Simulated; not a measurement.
**Ba2HN (R-3m): convergence test of the k-point mesh from a Python script**

How fine a k-point mesh does Ba2HN (R-3m) need? The task is a convergence test of the k-point mesh, for Ba2HN (R-3m).

Computed with an electronic-structure code through its Python package. Level of theory: DFT LDA, plane waves, PAW.

## 1. The structure

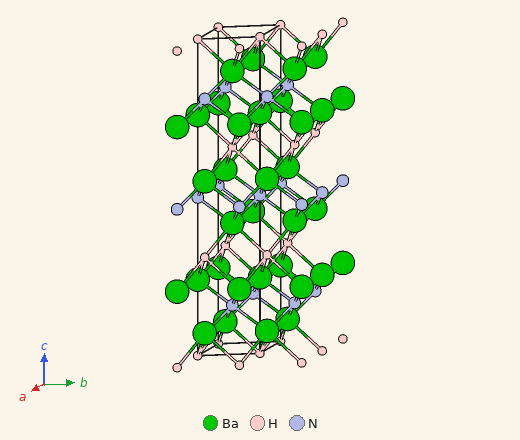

The starting structure, viewed slightly off an axis; barium green, hydrogen pink, nitrogen light blue. 2×2×1 cells are drawn. The cell is the conventional one. Atoms on cell faces are repeated.

The script reads ba2hn.extxyz:

```xyz
4
Lattice="2.013 1.16220609 6.831 -2.013 1.16220609 6.831 0.0 -2.32441218 6.831" Properties=species:S:1:pos:R:3 pbc="T T T"
Ba    0.00000000    0.00000000    4.91913972
Ba    0.00000000    0.00000000   15.57386028
H     0.00000000    0.00000000    0.00000000
N     0.00000000    0.00000000   10.24650000
```

## 2. The code

Contents of run_kconv.py:

```python
# -*- coding: utf-8 -*-
"""k-point test for Ba2HN."""

import dft as az
import matplotlib.pyplot as plt


def main():
    crystal = az.Crystal.from_extxyz("ba2hn.extxyz")

    base = (
        crystal.calculation()
        .occupations("fixed")
        .scf(max_iterations=150, algorithm="direct_min", self_checks="high")
        .functional("LDA")
        .basis(470, xc_grid=1)
        .accuracy("low")
        .mixing("msr1", ndim=8, beta=0.2)
    )

    rows = []
    for value in [0.8, 0.6, 0.5, 0.4, 0.33]:
        data = base.kpoints(spacing=value).run().report
        rows.append((value, data["free_energy_ev"] / len(data["lattice"]["sites"]), data["n_iterations"], data["n_kpoints"]))

    print("spacing (1/A)   F/atom (eV)    iterations      k-points")
    for row in rows:
        print(f"{str(row[0]):>12s}  {row[1]:12.5f}  {row[2]:12d}  {row[3]:12d}")

    # the last row is the reference
    for row in rows[:-1]:
        shift = 1000 * (row[1] - rows[-1][1])
        print(f"{row[0]}: {shift:+.2f} meV/atom" + ("  (within 1 meV)" if abs(shift) < 1 else ""))
    plt.figure(figsize=(4.5, 3))
    plt.plot([str(row[0]) for row in rows], [1000 * (row[1] - rows[-1][1]) for row in rows], "o-")
    plt.xlabel("spacing (1/A)")
    plt.ylabel("F - F(last) (meV/atom)")
    plt.tight_layout()
    plt.savefig("kconv.png", dpi=100)


if __name__ == "__main__":
    main()
```

## 3. The run

Started as:

```console
python run_kconv.py
```

The program printed:

```text
spacing (1/A)   F/atom (eV)    iterations      k-points
         0.8   -2987.75891             7             6
         0.6   -2987.75593             7            13
         0.5   -2987.75593             7            13
         0.4   -2987.75778             7            19
        0.33   -2987.75784             7            32
0.8: -1.07 meV/atom
0.6: +1.92 meV/atom
0.5: +1.92 meV/atom
0.4: +0.07 meV/atom  (within 1 meV)
```

It took 35 s on 1 thread, shared host.

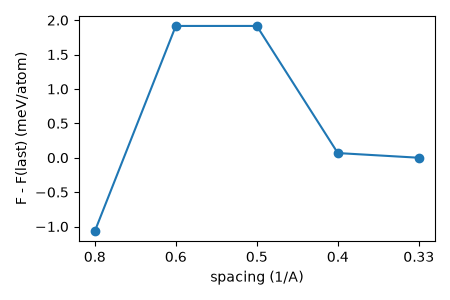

kconv.png, as the script drew it.

## 4. What each run gave

One row for each of the 5 runs:

```
run  k spacing  energy from run 5 (meV/atom)  gap on the mesh (eV)  SCF cycles  CPU time (s)
  1        0.8                         -1.07                  1.53           7           2.8
  2        0.6                          1.92                  0.95           7           4.9
  3        0.5                          1.92                  0.95           7             5
  4        0.4                          0.07                  1.22           7           7.3
  5       0.33                          0.00                  0.99           7            12
```

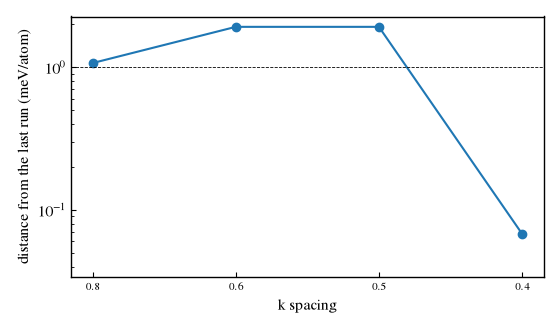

How far each run lies from the last one; the dashed line marks 1 meV/atom.

## 5. Summary of results

| quantity | value |
| --- | --- |
| runs compared | 5 |
| last run but one, from the last | +0.07 meV/atom |
| within 5 meV/atom of the last run from | 0.8 |

What this shows: From k spacing 0.4 on, the energy stays within 1 meV/atom of the last run. The error takes both signs: k-point sampling isn't variational. The dearest, run 5 (0.33), took some 4.4 times as long as run 1 (0.8). The starting cell is as deposited in a crystallographic database. Shifts are counted from the finest mesh, which is itself no proven limit.
